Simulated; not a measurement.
**CH₅O₂Sc: single points with varied inputs**

Aim: run CH₅O₂Sc under a spread of inputs, and see what each costs and gives.

The runs use an electronic-structure code, Gaussian basis; the settings change from run to run.

**1. The relaxed structure**

The structure was relaxed beforehand with PBE0-D4 in a triple-zeta def2 set.

SMILES `[CH3][Sc]([OH])[OH]`, 9 atoms, charge 0, spin multiplicity 1.

Atoms are counted from 1 here; the program's logs count them from 0.

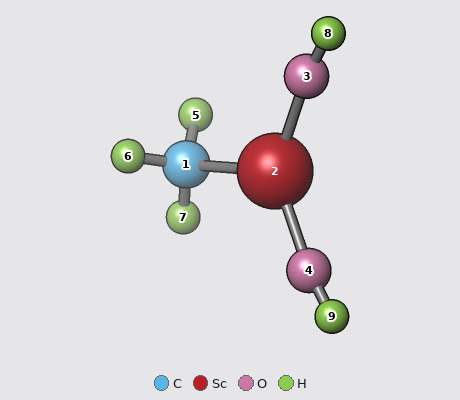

The structure; carbon blue, scandium red, oxygen pink, hydrogen green; atoms are numbered from 1 in the order of the file.

**2. r2SCAN50/def2-mTZVPP**

Set apart from the defaults: charge +1, multiplicity 2, coordinates scaled by 1.25.

The input, in.yaml:

```yaml
crystal:
  periodic: [false, false, false]
  atoms:
    - {symbol: C, position_ang: [-0.105147, 1.260896, -1.514996]}
    - {symbol: Sc, position_ang: [0.016366, -0.508727, 0.587734]}
    - {symbol: O, position_ang: [1.687448, -2.131788, 0.463743]}
    - {symbol: O, position_ang: [-1.526440, -0.195202, 2.310013]}
    - {symbol: H, position_ang: [0.130186, 0.655687, -2.723158]}
    - {symbol: H, position_ang: [0.858750, 2.232102, -1.384685]}
    - {symbol: H, position_ang: [-1.306631, 1.913334, -1.604985]}
    - {symbol: H, position_ang: [2.464630, -3.024590, 0.588424]}
    - {symbol: H, position_ang: [-2.219136, -0.201713, 3.277909]}
basis:
  gaussian: {orbitals: def2-mTZVPP}
total_charge: 1
magnetization: {spin_polarized: true, initial_magnetization: 1}
hamiltonian: {xc: {name: r2SCAN50}}
```

Command:

```sh
> dft run in.yaml --threads 4 --pin off --events-out ev --progress --plain --max-ram 10444MiB
```

The log of the run:

```text
Functional definition: r2SCAN50
  name "r2SCAN50"
  cite "Bursch, Neugebauer, Ehlert & Grimme, J. Chem. Phys. 156, 134105 (2022) doi:10.1063/5.0086040"
  cite "Furness, Kaplan, Ning, Perdew & Sun, J. Phys. Chem. Lett. 11, 8208 (2020) doi:10.1021/acs.jpclett.0c02405"
  cite "Furness, Kaplan, Ning, Perdew & Sun, J. Phys. Chem. Lett. 11, 9248 (2020) doi:10.1021/acs.jpclett.0c03077"
  parent r2scan
  parameter a = 0.5
  parameter k0 = 0.174
  parameter k1 = 0.065
  parameter a1 = 4.9479
  exchange = (1 - a)*r2scan_x(k0 = k0, k1 = k1, a1 = a1) + a*exact_x
  correlation = r2scan_c
1302 factors; integrals over basis functions are off by at most 6.8e-4 eV
mean field evaluation 1: about -25870.6885 eV, gradient 7.7e1 eV
mean field evaluation 2: about -25239.6943 eV, gradient 3.6e2 eV
mean field evaluation 4: about -25893.7064 eV, gradient 6.3e0 eV
mean field evaluation 8: about -25893.8965 eV, gradient 1.8e-1 eV
mean field evaluation 16: about -25893.8977 eV, gradient 1.4e-2 eV
mean field evaluation 32: about -25893.8977 eV, gradient 1.5e-4 eV
mean field -25893.89774344 eV, -951.5831905572 hartree, gradient 2.0e-5 eV, S^2 0.754247; 6 other end points of the search recorded, 0 dependent functions left out
reference -25893.89774957 eV, -951.5831907825 hartree; 24, 23 occupied and 101, 102 virtual orbitals, 1302 factors
Total energy: -25893.89774957 eV, -951.5831907825 hartree
```

Run time: 13 s. Hardware: 4 threads of Arm Neoverse V1, shared host; peak memory 0.47 GiB.

⟨S²⟩ 0.754.

**3. BHLYP/6-31G**

This run has atoms shaken by 0.15 Å, D3(BJ) dispersion, relativity set to scalar.

The input, in.yaml:

```yaml
crystal:
  periodic: [false, false, false]
  atoms:
    - {symbol: C, position_ang: [-0.118383, 0.748486, -1.553838]}
    - {symbol: Sc, position_ang: [0.142300, -0.471473, 0.393764]}
    - {symbol: O, position_ang: [1.447899, -1.279897, 0.481063]}
    - {symbol: O, position_ang: [-1.449793, -0.363828, 1.728515]}
    - {symbol: H, position_ang: [0.155560, 0.727504, -2.133859]}
    - {symbol: H, position_ang: [0.815993, 1.776091, -1.145073]}
    - {symbol: H, position_ang: [-0.818127, 1.750169, -1.532080]}
    - {symbol: H, position_ang: [2.027851, -2.324971, 0.589653]}
    - {symbol: H, position_ang: [-1.883234, -0.080006, 2.486215]}
basis:
  gaussian: {orbitals: 6-31G}
hamiltonian: {xc: {name: BHLYP}, dispersion: d3bj, pseudopotentials: {relativity: scalar}}
output: {forces: true}
```

Same command.

The log of the run, cut to the lines that bear on the results:

```text
Functional definition: BHLYP
  name "BHLYP"
  cite "Becke, J. Chem. Phys. 98, 1372 (1993) doi:10.1063/1.464304"
  cite "Becke, Phys. Rev. A 38, 3098 (1988) doi:10.1103/PhysRevA.38.3098"
  cite "Lee, Yang & Parr, Phys. Rev. B 37, 785 (1988) doi:10.1103/PhysRevB.37.785"
[...]
840 factors; integrals over basis functions are off by at most 4.1e-4 eV
[...]
mean field -25980.59892183 eV, -954.7694000948 hartree, gradient 6.6e-5 eV, S^2 0.000000; 0 other end points of the search recorded, 0 dependent functions left out
[...]
reference -25980.59914351 eV, -954.7694082414 hartree; 24, 24 occupied and 42, 42 virtual orbitals, 840 factors
Total energy: -25980.82238314 eV, -954.7776121464 hartree
Relativity: scalar
Atom 0 at    -0.118383     0.748486    -1.553838 Å, force   -28.044971     8.826061    65.879322 eV/Å
Atom 1 at     0.142300    -0.471473     0.393764 Å, force   -17.105732    10.804496    -0.576762 eV/Å
Atom 2 at     1.447899    -1.279897     0.481063 Å, force    16.573663   -15.104152     1.599614 eV/Å
Atom 3 at    -1.449793    -0.363828     1.728515 Å, force     3.559678    -0.888604    -3.398820 eV/Å
Atom 4 at     0.155560     0.727504    -2.133859 Å, force    29.353199    -3.592586   -64.480365 eV/Å
Atom 5 at     0.815993     1.776091    -1.145073 Å, force    -1.286620    -2.795221    -0.135939 eV/Å
Atom 6 at    -0.818127     1.750169    -1.532080 Å, force     0.416769    -3.289249    -0.215846 eV/Å
Atom 7 at     2.027851    -2.324971     0.589653 Å, force    -2.326230     5.490748    -0.494438 eV/Å
Atom 8 at    -1.883234    -0.080006     2.486215 Å, force    -1.139757     0.548505     1.823234 eV/Å
Dipole moment:     0.640499    -0.626324     0.395099 e Å
```

Wall time 1.3 s (4 threads of Arm Neoverse V1, shared host).

Largest force 72.142 eV/Å, dipole 4.70 D.

**4. wB97X/def2-TZVPP**

Options: relativity set to none.

The input, in.yaml:

```yaml
crystal:
  periodic: [false, false, false]
  atoms:
    - {symbol: C, position_ang: [-0.084117, 1.008717, -1.211997]}
    - {symbol: Sc, position_ang: [0.013092, -0.406981, 0.470187]}
    - {symbol: O, position_ang: [1.349958, -1.705430, 0.370995]}
    - {symbol: O, position_ang: [-1.221152, -0.156161, 1.848011]}
    - {symbol: H, position_ang: [0.104148, 0.524550, -2.178526]}
    - {symbol: H, position_ang: [0.687000, 1.785681, -1.107748]}
    - {symbol: H, position_ang: [-1.045305, 1.530667, -1.283988]}
    - {symbol: H, position_ang: [1.971704, -2.419672, 0.470739]}
    - {symbol: H, position_ang: [-1.775309, -0.161370, 2.622327]}
basis:
  gaussian: {orbitals: def2-TZVPP}
hamiltonian: {xc: {name: wB97X}, pseudopotentials: {relativity: none}}
output: {forces: true}
```

Launched as before.

The log of the run, cut to the lines that bear on the results:

```text
Functional definition: wB97X
  name "wB97X"
  cite "Chai & Head-Gordon, J. Chem. Phys. 128, 084106 (2008) doi:10.1063/1.2834918"
  cite "Becke, J. Chem. Phys. 107, 8554 (1997) doi:10.1063/1.475007"
[...]
  # The coefficients of nought are those of the uniform gas.
[...]
      + exact_x_lr(omega)
[...]
      + integral(e_c_pw_opposite_spin*poly(b97_u_opposite, 1, cos1, cos2, cos3, cos4))
1295 factors; their error is unknown
304 factors; integrals over basis functions are off by at most 9.3e-6 eV
[...]
mean field -25916.95302830 eV, -952.4304566485 hartree, gradient 5.7e-5 eV, S^2 0.000000; 0 other end points of the search recorded, 0 dependent functions left out
[...]
reference -25916.95297832 eV, -952.4304548116 hartree; 24, 24 occupied and 203, 203 virtual orbitals, 1295 factors
Total energy: -25916.95297832 eV, -952.4304548116 hartree
Atom 0 at    -0.084117     1.008717    -1.211997 Å, force     0.012475     0.075015    -0.080279 eV/Å
Atom 1 at     0.013092    -0.406981     0.470187 Å, force    -0.016694     0.118486    -0.145653 eV/Å
Atom 2 at     1.349958    -1.705430     0.370995 Å, force     0.252869    -0.282072     0.028988 eV/Å
Atom 3 at    -1.221152    -0.156161     1.848011 Å, force    -0.226546     0.007882     0.301763 eV/Å
Atom 4 at     0.104148     0.524550    -2.178526 Å, force    -0.018331     0.041308     0.056881 eV/Å
Atom 5 at     0.687000     1.785681    -1.107748 Å, force    -0.057612    -0.047377    -0.016141 eV/Å
Atom 6 at    -1.045305     1.530667    -1.283988 Å, force     0.061473    -0.026477    -0.008682 eV/Å
Atom 7 at     1.971704    -2.419672     0.470739 Å, force    -0.082705     0.104051    -0.023340 eV/Å
Atom 8 at    -1.775309    -0.161370     2.622327 Å, force     0.075071     0.009184    -0.113536 eV/Å
Dipole moment:     0.018631    -0.301997     0.350128 e Å
```

Run time: 8 s. Hardware: 4 threads of Arm Neoverse V1, shared host; peak memory 0.72 GiB.

Largest force 0.380 eV/Å, dipole 2.22 D.

**5. PBE-QIDH/STO-3G**

Set apart from the defaults: charge +1, multiplicity 2, density fitting with def2-universal-jkfit, the search for lower states set to light.

in.yaml: that of step 4 with these lines changed.

```diff
@@ -13,4 +13,7 @@
 basis:
-  gaussian: {orbitals: def2-TZVPP}
-hamiltonian: {xc: {name: wB97X}, pseudopotentials: {relativity: none}}
+  gaussian: {orbitals: STO-3G, fitting: {mean_field: def2-universal-jkfit}}
+total_charge: 1
+magnetization: {spin_polarized: true, initial_magnetization: 1}
+hamiltonian: {xc: {name: PBE-QIDH}}
+scf: {lower_state_search: light}
 output: {forces: true}
```

The command is unchanged.

The log of the run, cut to the lines that bear on the results:

```text
Functional definition: PBE-QIDH
  name "PBE-QIDH"
  cite "Brémond, Sancho-García, Pérez-Jiménez & Adamo, J. Chem. Phys. 141, 031101 (2014) doi:10.1063/1.4890314"
  cite "Perdew, Burke & Ernzerhof, Phys. Rev. Lett. 77, 3865 (1996) doi:10.1103/PhysRevLett.77.3865"
[...]
583 factors; integrals over basis functions are off by at most 1.1e-2 eV
[...]
mean field -25609.49198598 eV, -941.1314717477 hartree, gradient 3.6e-6 eV, S^2 0.752489; 2 other end points of the search recorded, 0 dependent functions left out
8 core orbitals not correlated: weight in the atoms' cores, before any rotation towards them, 1.000 or more for the frozen orbitals, at most 0.000 for the correlated occupied ones
reference -25609.49199918 eV, -941.1314722326 hartree; 16, 15 occupied and 14, 15 virtual orbitals, 583 factors
second order -6.71876358 eV of doubles, -0.00000000 eV of singles
[...]
Total energy: -25611.73158704 eV, -941.2137755684 hartree
Atom 0 at    -0.084117     1.008717    -1.211997 Å, force    -0.166696     3.704380    -4.340183 eV/Å
Atom 1 at     0.013092    -0.406981     0.470187 Å, force     0.252364    -3.035696     3.677797 eV/Å
Atom 2 at     1.349958    -1.705430     0.370995 Å, force    -2.923437     3.171969    -0.230080 eV/Å
Atom 3 at    -1.221152    -0.156161     1.848011 Å, force     2.645718    -0.178288    -3.436727 eV/Å
Atom 4 at     0.104148     0.524550    -2.178526 Å, force     0.168672    -1.342200     0.162342 eV/Å
Atom 5 at     0.687000     1.785681    -1.107748 Å, force     0.717413    -0.209447     1.162881 eV/Å
Atom 6 at    -1.045305     1.530667    -1.283988 Å, force    -0.859242    -0.425889     0.953715 eV/Å
Atom 7 at     1.971704    -2.419672     0.470739 Å, force     1.739015    -1.841156     0.074634 eV/Å
Atom 8 at    -1.775309    -0.161370     2.622327 Å, force    -1.573807     0.156328     1.975621 eV/Å
Dipole moment:    -0.033878     0.449549    -0.546473 e Å
```

Run time: 3 s. Hardware: 4 threads of Arm Neoverse V1, shared host.

Largest force 5.709 eV/Å, ⟨S²⟩ 0.752.

(Continued in part 2 of 2.)
